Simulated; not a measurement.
# The vacancy V_Ge in ThGeO4 (I4_1/amd) at charge 0

Wanted: the geometry of V_Ge at charge 0 in ThGeO4 (I4_1/amd), and the states that it brings. We take a cell of 48 host atoms with 1 Ge taken out.

Calculated with an electronic-structure code; plane-wave PAW DFT, PBEsol and r2SCAN; relaxation and single points of a defect supercell.

## 1. Starting point

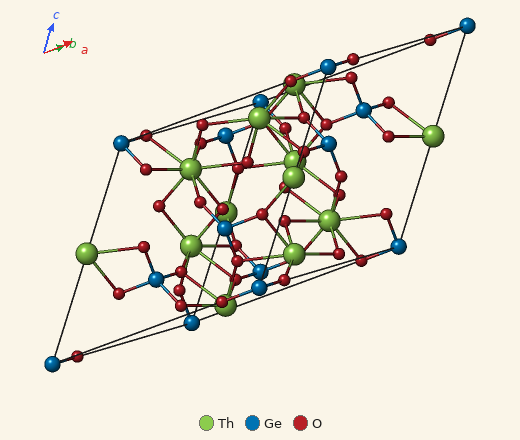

The starting structure, seen slightly off an axis (thorium green, germanium blue, oxygen red). Some periodic images of atoms are drawn too.

The cell holds 47 atoms: 8 Th, 7 Ge and 32 O. Cell: a = 9.748 Å, b = 9.748 Å, c = 10.235 Å, α = 58.3°, β = 58.3°, γ = 63.3°. It derives from ThGeO4 (space group I4_1/amd). Nearest the centre at fractional (0.500, 0.500, 0.500): O29 at 1.76 Å, O33 at 1.76 Å, O46 at 1.76 Å, O18 at 1.76 Å, Th2 at 3.27 Å, Th4 at 3.27 Å, O20 at 3.62 Å, O25 at 3.62 Å.

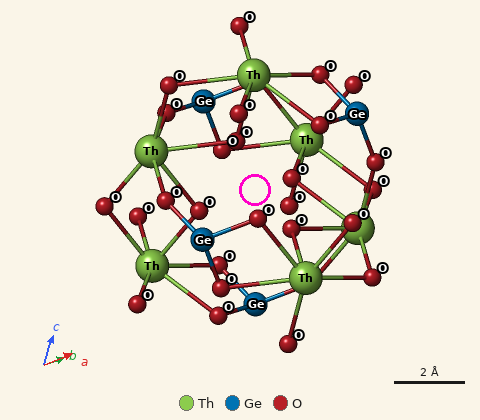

The atoms within 5 Å of the centre. A ring marks the centre wherever it is empty.

Known beforehand: the electronic dielectric constant, (3.93, 3.93, 4.27), and the static one, (14.55, 14.55, 13.71), from a response run on this crystal (DFPT, PBEsol) at that run's own cell.

The cell's shortest repeat is 9.7 Å.

Spin is on, and the cell's moment is fixed at 2 μB.

## 2. Relaxing the atoms, PBEsol

Each atom starts 0.05 Å or so off its site in a random direction: a symmetric start keeps its symmetry, and would miss off-centre moves and Jahn–Teller distortions. Forces are taken at the zone centre alone. The moment is locked at 2 μB to get this spin state; other moments, where tried, are runs of their own.

The input, q0_M2.relax/input.yaml:

```yaml
crystal:
  lattice:
    - [0.0, 7.23753662, 6.53044721]
    - [7.23753662, 0.0, 6.53044721]
    - [7.23753662, 7.23753662, 0.0]
  atoms:
    - { symbol: Th, position: [0.0, 0.0, 0.5] }
    - { symbol: Th, position: [0.25, 0.25, 0.75] }
    - { symbol: Th, position: [0.5, 0.5, 0.0] }
    - { symbol: Th, position: [0.75, 0.75, 0.25] }
    - { symbol: Th, position: [0.125, 0.625, 0.375] }
    - { symbol: Th, position: [0.375, 0.875, 0.625] }
    - { symbol: Th, position: [0.625, 0.125, 0.875] }
    - { symbol: Th, position: [0.875, 0.375, 0.125] }
    - { symbol: Ge, position: [0.125, 0.625, 0.875] }
    - { symbol: Ge, position: [0.375, 0.875, 0.125] }
    - { symbol: Ge, position: [0.625, 0.125, 0.375] }
    - { symbol: Ge, position: [0.875, 0.375, 0.625] }
    - { symbol: Ge, position: [0.0, 0.0, 0.0] }
    - { symbol: Ge, position: [0.25, 0.25, 0.25] }
    - { symbol: Ge, position: [0.75, 0.75, 0.75] }
    - { symbol: O, position: [0.00179468, 0.81917169, 0.18082831] }
    - { symbol: O, position: [0.25179468, 0.06917169, 0.43082831] }
    - { symbol: O, position: [0.50179468, 0.31917169, 0.68082831] }
    - { symbol: O, position: [0.75179468, 0.56917169, 0.93082831] }
    - { symbol: O, position: [0.12679468, 0.44417169, 0.87320532] }
    - { symbol: O, position: [0.37679468, 0.69417169, 0.12320532] }
    - { symbol: O, position: [0.62679468, 0.94417169, 0.37320532] }
    - { symbol: O, position: [0.87679468, 0.19417169, 0.62320532] }
    - { symbol: O, position: [0.19417169, 0.87679468, 0.30582831] }
    - { symbol: O, position: [0.44417169, 0.12679468, 0.55582831] }
    - { symbol: O, position: [0.69417169, 0.37679468, 0.80582831] }
    - { symbol: O, position: [0.94417169, 0.62679468, 0.05582831] }
    - { symbol: O, position: [0.06917169, 0.25179468, 0.24820532] }
    - { symbol: O, position: [0.31917169, 0.50179468, 0.49820532] }
    - { symbol: O, position: [0.56917169, 0.75179468, 0.74820532] }
    - { symbol: O, position: [0.81917169, 0.00179468, 0.99820532] }
    - { symbol: O, position: [0.24820532, 0.43082831, 0.25179468] }
    - { symbol: O, position: [0.49820532, 0.68082831, 0.50179468] }
    - { symbol: O, position: [0.74820532, 0.93082831, 0.75179468] }
    - { symbol: O, position: [0.99820532, 0.18082831, 0.00179468] }
    - { symbol: O, position: [0.12320532, 0.80582831, 0.69417169] }
    - { symbol: O, position: [0.37320532, 0.05582831, 0.94417169] }
    - { symbol: O, position: [0.62320532, 0.30582831, 0.19417169] }
    - { symbol: O, position: [0.87320532, 0.55582831, 0.44417169] }
    - { symbol: O, position: [0.05582831, 0.37320532, 0.62679468] }
    - { symbol: O, position: [0.30582831, 0.62320532, 0.87679468] }
    - { symbol: O, position: [0.55582831, 0.87320532, 0.12679468] }
    - { symbol: O, position: [0.80582831, 0.12320532, 0.37679468] }
    - { symbol: O, position: [0.18082831, 0.99820532, 0.81917169] }
    - { symbol: O, position: [0.43082831, 0.24820532, 0.06917169] }
    - { symbol: O, position: [0.68082831, 0.49820532, 0.31917169] }
    - { symbol: O, position: [0.93082831, 0.74820532, 0.56917169] }
  host:
    repeats: [1, 1, 1]
    atoms:
      - { symbol: Th, position: [0.0, 0.0, 0.5] }
      - { symbol: Th, position: [0.25, 0.25, 0.75] }
      # ... 46 more atoms of the perfect host
basis:
  ecutwfc: 420
  xc_grid: 2
hamiltonian:
  xc: pbesol
kpoints:
  mp_grid: { grid: [1, 1, 1] }
magnetization:
  spin_polarized: true
  initial_magnetization: 2
  spin_locking: { lock_magnetization: hard }
scf:
  occupations: { method: fixed }
  max_iter: 60
output:
  forces: true
  charged_corrections:
    epsilon: [3.93, 3.93, 4.27]
    static_epsilon: [14.55, 14.55, 13.71]
    defect_position: [0.5, 0.5, 0.5]
relax:
  f_tol: 0.02
  max_steps: 80
  random_displacement: { amplitude: 0.05, seed: 1971 }
checkpoint:
  write: "../q0_M2.relax.run"
  compress: false
  write_wavefunctions: true
  write_every: 100000
```

Started as:

```sh
$ dft run input.yaml --threads 4 --pin off --max-ram 7536MiB --backend cpu --events-out ev --progress --plain --runs-dir out
```

Numbers of over 12 decimals in the logs are rounded to 6 here.

Output:

```text
[... repeated set-up lines and file paths are left out, and long positions are rounded to six places ...]
Engine: dft, aarch64-unknown-linux-gnu
Pseudopotentials: kind: paw
Pseudopotential: Th, paw, valence charge 12, recommended cutoff 420 eV (normal), Th.paw
Pseudopotential: Ge, paw, valence charge 14, recommended cutoff 420 eV (normal), Ge.paw
Pseudopotential: O, paw, valence charge 6, recommended cutoff 420 eV (normal), O.paw
Functional definition: PBEsol
  exchange = pbesol_x
  correlation = pbesol_c
Crystal: 47 atoms, lattice volume = 684.155 Å³
Basis set: ecut = 420 eV, 13357 PW (Γ), exchange–correlation on 144×144×144 points (8 copies of the dense FFT grid, shifted against one another)
Bands: 241, of which v1, the nominal top of the filled ones, is band 193 counted from 1 (192 counted from 0)
Symmetry: 1 space group operations
k-points: 1
Non-local potential: Th, projectors of the file, l = 0: 3, l = 1: 2, l = 2: 2, l = 3: 3
Non-local potential: Ge, projectors of the file, l = 0: 2, l = 1: 2, l = 2: 3, l = 3: 1
Non-local potential: O, projectors of the file, l = 0: 2, l = 1: 2, l = 2: 1
PAW form: soft (Blöchl's): semilocal exchange-correlation on the pseudo side does not see the compensation charge
PAW frozen core: Th, regenerated for the run's functional, and the local potential with it (the file was generated under x = pbe(κ = 0.804, μ = 0.219515), c = pbe(β = 0.066725))
PAW frozen core: Ge, regenerated for the run's functional, and the local potential with it (the file was generated under x = pbe(κ = 0.804, μ = 0.219515), c = pbe(β = 0.066725))
PAW frozen core: O, regenerated for the run's functional, and the local potential with it (the file was generated under x = pbe(κ = 0.804, μ = 0.219515), c = pbe(β = 0.066725))
PAW one-centre angular grid: Th, 590 points (default); XC on 64 Gauss nodes
PAW one-centre angular grid: Ge, 590 points (default); XC on 64 Gauss nodes
PAW one-centre angular grid: O, 110 points (default); XC on 64 Gauss nodes
Initial density: superposition of atomic densities (chi_scale 0.1, normalization cell, long waves kept (reshape's long-wave potential 0.16 eV rms))
Starting moments: Σ|m| = 2 μB on 47 of 47 sites
Initial wavefunctions: pseudopotential atomic-orbital guess
Functional: x = pbesol(κ = 0.804, μ = 0.123457), c = pbesol(β = 0.046)
SCF iter   1: F=—  HF=-152223.316886 eV  |F-HF|=—  |Δ(HF+E_count)|=         —  Δρ=4.74e-2 (↑3.60e-2 ↓4.74e-2)  dr2=6.68e1  dr2_m=7.88e-1  M=2.000 μB ∫|m|=2.126 μB  β_m=0.30  ethr=3.10e-3  ⟨swp⟩=4.0  Hψ=1494  notcnv=0  defer=76
preconditioner: auto → Resta (q_TF=auto, 2.480 Å⁻¹)  ε∞=4.5  [insulator: Δε(μ)=0.031 eV  Ē_g=14.529 eV  n_scr=164 (ndim 8)  ℏωp=27.3 eV  f_vac=0.002  ε∞_Penn≈4.5]
spin=Collinear: Resta preconditioning applied to the charge; magnetization (m = ρ↑ − ρ↓) channel mixes plain (no charge-response kernel on spin).
SCF iter   2: F=—  HF=-152216.457326 eV  |F-HF|=—  |Δ(HF+E_count)|=    6.86e0  Δρ=3.96e-2 (↑2.94e-2 ↓3.96e-2)  dr2=4.19e1  dr2_m=8.88e-1  M=2.000 μB ∫|m|=2.162 μB  β_m=0.34  ethr=3.10e-3  ⟨swp⟩=3.0  Hψ=894  notcnv=0  defer=88
SCF iter   3: F=—  HF=-152216.789142 eV  |F-HF|=—  |Δ(HF+E_count)|=   3.32e-1  Δρ=4.97e-2 (↑2.82e-2 ↓4.97e-2)  dr2=5.75e1  dr2_m=1.48e0  M=2.000 μB ∫|m|=2.205 μB  β_m=0.28  ethr=3.10e-3  ⟨swp⟩=3.0  Hψ=832  notcnv=0  defer=92
SCF iter   4: F=—  HF=-152213.091944 eV  |F-HF|=—  |Δ(HF+E_count)|=    3.70e0  Δρ=3.66e-2 (↑2.31e-2 ↓3.66e-2)  dr2=3.10e1  dr2_m=1.01e0  M=2.000 μB ∫|m|=2.183 μB  β_m=0.30  ethr=3.10e-3  ⟨swp⟩=2.5  Hψ=631  notcnv=0  defer=91
SCF iter   5: F=—  HF=-152211.386243 eV  |F-HF|=—  |Δ(HF+E_count)|=    1.71e0  Δρ=2.16e-2 (↑1.51e-2 ↓2.16e-2)  dr2=1.01e1  dr2_m=3.96e-1  M=2.000 μB ∫|m|=2.303 μB  β_m=0.30  ethr=3.10e-3  ⟨swp⟩=2.0  Hψ=590  notcnv=0  defer=91
SCF iter   6: F=—  HF=-152211.559488 eV  |F-HF|=—  |Δ(HF+E_count)|=   1.73e-1  Δρ=3.29e-2 (↑1.81e-2 ↓3.29e-2)  dr2=2.72e1  dr2_m=6.91e-1  M=2.000 μB ∫|m|=2.203 μB  β_m=0.24  ethr=2.61e-3  ⟨swp⟩=2.5  Hψ=421  notcnv=0  defer=91  recentre
SCF iter   7: F=—  HF=-152211.047627 eV  |F-HF|=—  |Δ(HF+E_count)|=   5.12e-1  Δρ=1.85e-2 (↑1.16e-2 ↓1.85e-2)  dr2=7.27e0  dr2_m=3.14e-1  M=2.000 μB ∫|m|=2.375 μB  β_m=0.32  ethr=2.61e-3  ⟨swp⟩=2.0  Hψ=545  notcnv=0  defer=91
SCF iter   8: F=—  HF=-152210.838125 eV  |F-HF|=—  |Δ(HF+E_count)|=   2.10e-1  Δρ=8.89e-3 (↑7.91e-3 ↓8.89e-3)  dr2=1.39e0  dr2_m=1.45e-1  M=2.000 μB ∫|m|=2.596 μB  β_m=0.52  ethr=1.88e-3  ⟨swp⟩=2.0  Hψ=398  notcnv=0  defer=92
SCF iter   9: F=—  HF=-152210.968798 eV  |F-HF|=—  |Δ(HF+E_count)|=   1.31e-1  Δρ=1.55e-2 (↑1.28e-2 ↓1.55e-2)  dr2=5.80e0  dr2_m=1.34e-1  M=2.000 μB ∫|m|=2.422 μB  β_m=0.49  ethr=3.59e-4  ⟨swp⟩=3.0  Hψ=649  notcnv=0  defer=92  recentre
SCF iter  10: F=—  HF=-152210.944622 eV  |F-HF|=—  |Δ(HF+E_count)|=   2.42e-2  Δρ=9.15e-3 (↑7.60e-3 ↓9.15e-3)  dr2=2.23e0  dr2_m=9.96e-2  M=2.000 μB ∫|m|=2.665 μB  β_m=0.44  ethr=3.59e-4  ⟨swp⟩=2.0  Hψ=553  notcnv=0  defer=91
SCF iter  11: F=—  HF=-152210.911355 eV  |F-HF|=—  |Δ(HF+E_count)|=   3.33e-2  Δρ=5.24e-3 (↑4.37e-3 ↓5.24e-3)  dr2=6.37e-2  dr2_m=1.18e-1  M=2.000 μB ∫|m|=2.919 μB  β_m=0.72  ethr=3.59e-4  ⟨swp⟩=2.0  Hψ=413  notcnv=0  defer=92
SCF iter  12: F=—  HF=-152210.991524 eV  |F-HF|=—  |Δ(HF+E_count)|=   8.02e-2  Δρ=6.24e-3 (↑2.71e-3 ↓6.24e-3)  dr2=2.77e-1  dr2_m=1.05e-1  M=2.000 μB ∫|m|=3.062 μB  β_m=0.72  ethr=1.65e-5  ⟨swp⟩=3.0  Hψ=663  notcnv=0  defer=92
SCF iter  13: F=—  HF=-152211.045459 eV  |F-HF|=—  |Δ(HF+E_count)|=   5.39e-2  Δρ=4.09e-3 (↑1.99e-3 ↓4.09e-3)  dr2=2.04e-1  dr2_m=2.89e-2  M=2.000 μB ∫|m|=3.076 μB  β_m=0.71  ethr=1.65e-5  ⟨swp⟩=3.0  Hψ=681  notcnv=0  defer=92
SCF iter  14: F=—  HF=-152211.062133 eV  |F-HF|=—  |Δ(HF+E_count)|=   1.67e-2  Δρ=3.51e-3 (↑3.51e-3 ↓3.39e-3)  dr2=2.66e-1  dr2_m=2.26e-2  M=2.000 μB ∫|m|=3.078 μB  β_m=0.57  ethr=1.65e-5  ⟨swp⟩=3.0  Hψ=844  notcnv=0  defer=92
SCF iter  15: F=—  HF=-152211.043403 eV  |F-HF|=—  |Δ(HF+E_count)|=   1.87e-2  Δρ=1.70e-3 (↑9.50e-4 ↓1.70e-3)  dr2=1.30e-2  dr2_m=7.56e-3  M=2.000 μB ∫|m|=3.087 μB  β_m=0.76  ethr=1.65e-5  ⟨swp⟩=3.0  Hψ=658  notcnv=0  defer=92
SCF iter  16: F=—  HF=-152211.054422 eV  |F-HF|=—  |Δ(HF+E_count)|=   1.10e-2  Δρ=3.14e-3 (↑3.14e-3 ↓2.04e-3)  dr2=2.04e-1  dr2_m=1.40e-2  M=2.000 μB ∫|m|=3.073 μB  β_m=0.28  ethr=3.37e-6  ⟨swp⟩=3.0  Hψ=669  notcnv=0  defer=92  recentre
SCF iter  17: F=—  HF=-152211.046468 eV  |F-HF|=—  |Δ(HF+E_count)|=   7.95e-3  Δρ=1.06e-3 (↑7.87e-4 ↓1.06e-3)  dr2=4.81e-3  dr2_m=3.96e-3  M=2.000 μB ∫|m|=3.088 μB  β_m=0.62  ethr=3.37e-6  ⟨swp⟩=3.0  Hψ=657  notcnv=0  defer=92
[...]
SCF iter   4: F=—  HF=-152212.551454 eV  |F-HF|=—  |Δ(HF+E_count)|=   5.14e-5  Δρ=3.46e-4 (↑1.03e-4 ↓3.46e-4)  dr2=1.50e-3  dr2_m=1.70e-4  M=2.000 μB ∫|m|=2.810 μB  β_m=0.17  ethr=9.94e-8  ⟨swp⟩=2.0  Hψ=593  notcnv=0  defer=85  recentre
SCF iter   5: F=—  HF=-152212.551393 eV  |F-HF|=—  |Δ(HF+E_count)|=   6.12e-5  Δρ=7.63e-5 (↑6.29e-5 ↓7.63e-5)  dr2=3.35e-5  dr2_m=1.65e-5  M=2.000 μB ∫|m|=2.809 μB  β_m=0.24  ethr=9.94e-8  ⟨swp⟩=2.0  Hψ=478  notcnv=0  defer=85
SCF iter   6: F=—  HF=-152212.552421 eV  |F-HF|=—  |Δ(HF+E_count)|=   1.03e-3  Δρ=2.79e-5 (↑2.41e-5 ↓2.79e-5)  dr2=7.57e-6  dr2_m=2.37e-6  M=2.000 μB ∫|m|=2.810 μB  β_m=0.27  ethr=8.68e-9  ⟨swp⟩=2.0  Hψ=688  notcnv=0  defer=85
SCF iter   7: F=—  HF=-152212.552422 eV  |F-HF|=—  |Δ(HF+E_count)|=   4.22e-7  Δρ=1.98e-5 (↑1.98e-5 ↓1.67e-5)  dr2=2.12e-6  dr2_m=1.34e-6  M=2.000 μB ∫|m|=2.810 μB  β_m=0.44  ethr=1.96e-9  ⟨swp⟩=2.0  Hψ=544  notcnv=0  defer=85
SCF iter   8: F=—  HF=-152212.552423 eV  |F-HF|=—  |Δ(HF+E_count)|=   9.18e-7  Δρ=1.63e-5 (↑1.05e-5 ↓1.63e-5)  dr2=2.14e-6  dr2_m=7.85e-7  M=2.000 μB ∫|m|=2.809 μB  β_m=0.43  ethr=5.49e-10  ⟨swp⟩=2.0  Hψ=691  notcnv=0  defer=85
SCF iter   9: F=—  HF=-152212.552423 eV  |F-HF|=—  |Δ(HF+E_count)|=   3.08e-7  Δρ=9.94e-6 (↑8.36e-6 ↓9.94e-6)  dr2=2.40e-7  dr2_m=4.49e-7  M=2.000 μB ∫|m|=2.809 μB  β_m=0.72  ethr=5.49e-10  ⟨swp⟩=2.0  Hψ=679  notcnv=0  defer=85
SCF iter  10: F=—  HF=-152212.552423 eV  |F-HF|=—  |Δ(HF+E_count)|=   4.51e-7  Δρ=7.09e-6 (↑6.63e-6 ↓7.09e-6)  dr2=3.91e-7  dr2_m=2.09e-7  M=2.000 μB ∫|m|=2.809 μB  β_m=0.84  ethr=2.59e-11  ⟨swp⟩=4.5  Hψ=1447  notcnv=0
SCF iter  11: F=—  HF=-152212.552424 eV  |F-HF|=—  |Δ(HF+E_count)|=   4.26e-7  Δρ=1.04e-5 (↑7.80e-6 ↓1.04e-5)  dr2=2.21e-6  dr2_m=1.04e-7  M=2.000 μB ∫|m|=2.809 μB  β_m=0.64  ethr=6.22e-11  ⟨swp⟩=2.5  Hψ=744  notcnv=0  defer=85  recentre
SCF iter  12: F=—  HF=-152212.552424 eV  |F-HF|=—  |Δ(HF+E_count)|=   1.31e-7  Δρ=5.57e-6 (↑4.23e-6 ↓5.57e-6)  dr2=6.63e-7  dr2_m=5.36e-8  M=2.000 μB ∫|m|=2.808 μB  β_m=0.55  ethr=6.22e-11  ⟨swp⟩=2.5  Hψ=728  notcnv=0  defer=85
SCF iter  13: F=—  HF=-152212.552424 eV  |F-HF|=—  |Δ(HF+E_count)|=   6.96e-8  Δρ=1.42e-5 (↑2.48e-6 ↓1.42e-5)  dr2=2.48e-6  dr2_m=2.79e-7  M=2.000 μB ∫|m|=2.808 μB  β_m=0.37  ethr=6.22e-11  ⟨swp⟩=2.0  Hψ=672  notcnv=0  defer=85  recentre
iter 14 did not close the SCF: its close was put off for a magnetic moment that had not settled (scf_convergence_deferred on its scf_iter line)
SCF iter  14: F=-152212.552424 eV  HF=-152212.552424 eV  |F-HF|=2.86e-8  |Δ(HF+E_count)|=   9.39e-8  Δρ=2.44e-6 (↑1.69e-6 ↓2.44e-6)  dr2=6.15e-8  dr2_m=1.67e-8  M=2.000 μB ∫|m|=2.808 μB  β_m=0.61  ethr=2.59e-11  ⟨swp⟩=2.0  Hψ=1317  notcnv=0
iter 15 did not close the SCF: its close was put off for a magnetic moment that had not settled (scf_convergence_deferred on its scf_iter line)
SCF iter  15: F=-152212.552424 eV  HF=-152212.552424 eV  |F-HF|=5.10e-8  |Δ(HF+E_count)|=   2.14e-8  Δρ=2.07e-6 (↑2.07e-6 ↓1.28e-6)  dr2=6.63e-8  dr2_m=6.89e-9  M=2.000 μB ∫|m|=2.808 μB  β_m=0.62  ethr=1.59e-11  ⟨swp⟩=1.5  Hψ=1174  notcnv=0
SCF iter  16: F=-152212.552424 eV  HF=-152212.552424 eV  |F-HF|=3.49e-10  |Δ(HF+E_count)|=   4.83e-9  Δρ=6.24e-7 (↑4.29e-7 ↓6.24e-7)  dr2=2.25e-9  dr2_m=1.28e-9  M=2.000 μB ∫|m|=2.808 μB  ethr=1.59e-11  ⟨swp⟩=1.5  Hψ=1158  notcnv=0
SCF 12 converged in 16 iterations: F = -152212.552424 eV  dr2 = 2.25e-9
relax step  12: F+E_penalty+E_count = -152212.55242356 eV  Δ(F+E_penalty+E_count) = -2.126e-4 eV  max|allowed force component| = 1.218e-2 eV/Å  Δτ_max = 0.0035 Å  (16 SCF iters, accepted)
NSCF: frozen V_eff on 1 k-points
the band table was solved once a step of the walk had ended and its energy, with any forces and stress, was formed, with the checks that follow a solve (2304 applications of the Hamiltonian). They found nothing against the state; [...]
SCF converged after 16 iterations
Stability checked in part: among states of this total moment the steps that led to this state did not find it unstable. No probe was made; neither looks for a lower state of another moment (fixed_total_moment; see scf.lower_state_search)
Magnetization: 2.0000 μB (194.0000 up, 192.0000 down)
Absolute magnetization: 2.8473 μB (∫|ρ↑−ρ↓|, with the PAW one-centre terms)
Spin contamination: 0.4558 ħ² per cell (⟨S²⟩ above its minimum at these occupations)
Per-site moments (μB) at R_I (Å): [(-0.000343687, 0.961362), (0.021337, 0.939923), (-0.000340844, 0.961484), [... 44 left out ...]
Free energy (F): -152212.552424 eV
Harris-Foulkes:  -152212.552424 eV  (|F-HF|=3.49e-10)
Internal energy: -152212.552424 eV  (E = F + TS)
E sigma→0 (E₀):  -152212.552424 eV
Fermi energy:    7.203769 (↑ 7.203769, ↓ 7.168809) eV
--- Per-component energies (eV) ---
  E_band       = -1597.637008
  E_kinetic    = 8192.135561
  E_local      = -35023.017677  (includes V_loc(G=0)·N_el)
  E_nonlocal   = 5808.872493
  E_hartree    = 14034.202916
  E_xc         = -5945.041982
  E_vxc        = -4867.596632  (∫ρ·V_xc dr)
  E_paw        = -113754.506719  (= ΣΔE_a)
  E_vpaw       = -3776.514427  (= ΣTr[D̂ρ^β])
  E_aug_tail   = 0.078515  (compensation charges beyond the density's cutoff)
  E_ewald      = -25533.928926
  E_core_change = 8.653395  (= ΣΔE_core)
  E_smearing   = -0.000000  (= −TS)
  E_closure    = 0.000000  (closes the sum)
  Σ components = -152212.552424   (vs F -152212.552424, Δ=0.00e0)
--- Forces (eV/Å), atoms counted from 1 ---
  atom   1  Th    -0.00334386     0.00026525     0.00156996
  atom   2  Th     0.01082778     0.00611901     0.00373715
  [... 1 atom left out ...]
  atom   4  Th     0.00375328     0.00432657     0.00851272
  [... 13 atoms left out ...]
  atom  18  O      0.00020311    -0.00160542    -0.00471696
  [... 1 atom left out ...]
  atom  20  O     -0.00506500    -0.00096980    -0.00280398
  [... 4 atoms left out ...]
  atom  25  O      0.00146956    -0.00155867    -0.00403293
  [... 3 atoms left out ...]
  atom  29  O     -0.00080766    -0.00200866    -0.00080683
  [... 3 atoms left out ...]
  atom  33  O     -0.00491793     0.00109501    -0.00172466
  [... 5 atoms left out ...]
  atom  39  O     -0.00203176    -0.00116977    -0.00034966
  [... 2 atoms left out ...]
  atom  42  O     -0.00233954     0.00208338     0.00201531
  [... 3 atoms left out ...]
  atom  46  O     -0.00027336    -0.00169987    -0.00419968
  [... 1 atom left out ...]
  max |Σ_I F_I| component: 2.60e-5 eV/Å
--- Band table (eV) ---
  k-point 0 ↑: bands = ["-29.2010", "-29.1868", "-29.1736", "-29.1643", [... 233 left out ...] "13.3957", "13.4202", "13.4335", "13.4347"]
  k-point 0 ↓: bands = ["-29.1964", "-29.1871", "-29.1521", "-29.1475", [... 233 left out ...] "13.4117", "13.4223", "13.4413", "13.4435"]
--- Relaxed structure (12 steps of the walk, 9 accepted, 0 SCFs on fresh bases) ---
  F+E_penalty+E_count = -152212.55242356 eV   max|allowed force component| = 1.218e-2 eV/Å
  atoms:
    - { symbol: Th, position: [0.000721, -0.000753, 0.499247] }
    - { symbol: Th, position: [0.253254, 0.251465, 0.746448] }
    [... 1 atom left out ...]
    - { symbol: Th, position: [0.744162, 0.743041, 0.255499] }
    [... 13 atoms left out ...]
    - { symbol: O, position: [0.487093, 0.303470, 0.693670] }
    [... 1 atom left out ...]
    - { symbol: O, position: [0.123158, 0.442952, 0.876785] }
    [... 4 atoms left out ...]
    - { symbol: O, position: [0.444803, 0.121386, 0.555165] }
    [... 3 atoms left out ...]
    - { symbol: O, position: [0.305968, 0.484366, 0.512894] }
    [... 3 atoms left out ...]
    - { symbol: O, position: [0.506085, 0.696136, 0.493555] }
    [... 5 atoms left out ...]
    - { symbol: O, position: [0.876390, 0.556336, 0.442358] }
    [... 2 atoms left out ...]
    - { symbol: O, position: [0.557320, 0.875304, 0.123340] }
    [... 3 atoms left out ...]
    - { symbol: O, position: [0.696750, 0.504963, 0.303158] }
    [... 1 atom left out ...]
```

Run time: 5.4 min. Hardware: 4 threads of Arm Neoverse V1, shared host; peak memory 1.4 GiB; 21 min of CPU time.

[end of part 1 of 2]

[Logs are printed without paths, hosts, clocks, repeated set-up lines and the standing remarks that a program may print on its own settings, such as how far it seeks lower states.]

[Hosts, paths, dates, database ids (printed as entryN), source tags and the programs' standing remarks are cut or masked in the printed files.]

[A defect's name tells the site on which it was built; relaxed atoms can leave that site.]

[For some hosts the program warned that the k-mesh of the response run may be too coarse for force constants and the static dielectric constant; such warnings are not shown here.]
